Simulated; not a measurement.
# Image charges in a defect calculation: V_F(1) in SnF₄

An F vacancy (V_F(1)) in SnF₄ (I4/mmm), in a supercell of 90 atoms. The total energies were computed with r²SCAN. The number in brackets tells inequivalent sites apart, in the order of the run's input. The same total energies are turned into formation energies twice: with the image charges screened by the host's static dielectric constant, and with the electronic dielectric constant.

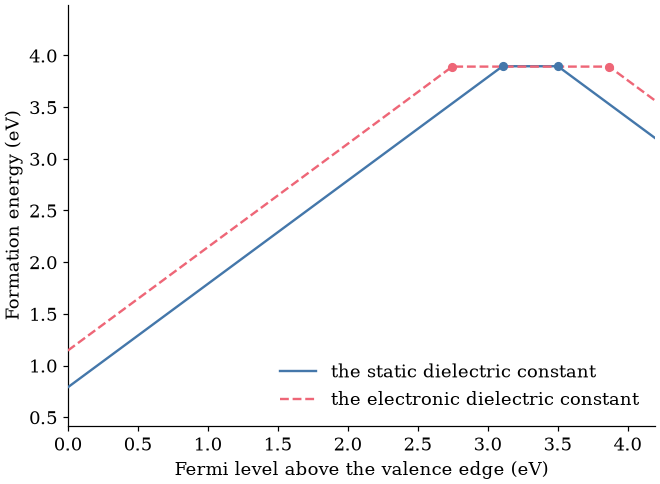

| charge state | static dielectric constant (eV) | the electronic dielectric constant (eV) | difference (eV) |
| --- | --- | --- | --- |
| +1 | 0.79 | 1.14 | 0.36 |
| 0 | 3.90 | 3.89 | 0.00 |
| −1 | 7.40 | 7.76 | 0.36 |

The ions were relaxed, so their share of the screening is missing; the state −1 shifts up by 0.36 eV, while the neutral one stays. ε(+1/0) moves from 3.11 to 2.75 eV above the valence edge. Energies are for the Fermi level at the valence edge, with pure elements as references.

Measured cost of this study's runs, whether or not they are used above, on shared hosts:

| run | level | formula | atoms | charge | k-mesh | cutoff | hardware | wall time |
| --- | --- | --- | --- | --- | --- | --- | --- | --- |
| cell relaxation | r2SCAN | SnF4 | 5 | 0 | 10×10×10 | 500 eV | 32 threads of Arm Neoverse V2 | 3.9 s |
| relaxation of atoms | r2SCAN | Sn18F71 | 89 | -1 | 1×1×1 | 500 eV | 1 × NVIDIA GB200 with 32 threads of Arm Neoverse V2 | 5.7 s |
| relaxation of atoms | r2SCAN, spin-polarised | Sn18F71 | 89 | 0 | 1×1×1 | 500 eV | 1 × NVIDIA GB200 with 32 threads of Arm Neoverse V2 | 5.6 s |
| relaxation of atoms | r2SCAN | Sn18F71 | 89 | +1 | 1×1×1 | 500 eV | 1 × NVIDIA GB200 with 32 threads of Arm Neoverse V2 | 5.4 s |
| SCF, from a saved state | r2SCAN | Sn18F71 | 89 | -1 | 1×1×1 | 500 eV | 1 × NVIDIA GB200 with 32 threads of Arm Neoverse V2 | 1.9 s |
| SCF and fields at the nuclei, from a saved state | r2SCAN, spin-polarised | Sn18F71 | 89 | 0 | 1×1×1 | 500 eV | 1 × NVIDIA GB200 with 32 threads of Arm Neoverse V2 | 4.9 s |
| SCF, from a saved state | r2SCAN | Sn18F71 | 89 | +1 | 1×1×1 | 500 eV | 1 × NVIDIA GB200 with 32 threads of Arm Neoverse V2 | 2.6 s |
| SCF and bands | r2SCAN | SnF4 | 5 | 0 | 3×3×2 | 500 eV | 32 threads of Arm Neoverse V2 | 1.4 s |
| place-levels (post-processing) | r2SCAN | Sn18F71 | 89 | 0 | – | – | 32 threads of Arm Neoverse V2 | 0.18 s |
| place-levels (post-processing) (altered settings) | r2SCAN | Sn18F71 | 89 | 0 | – | – | 32 threads of Arm Neoverse V2 | 0.16 s |

Each time is that of one step. Some steps read the files of earlier runs, which need not all be listed here.
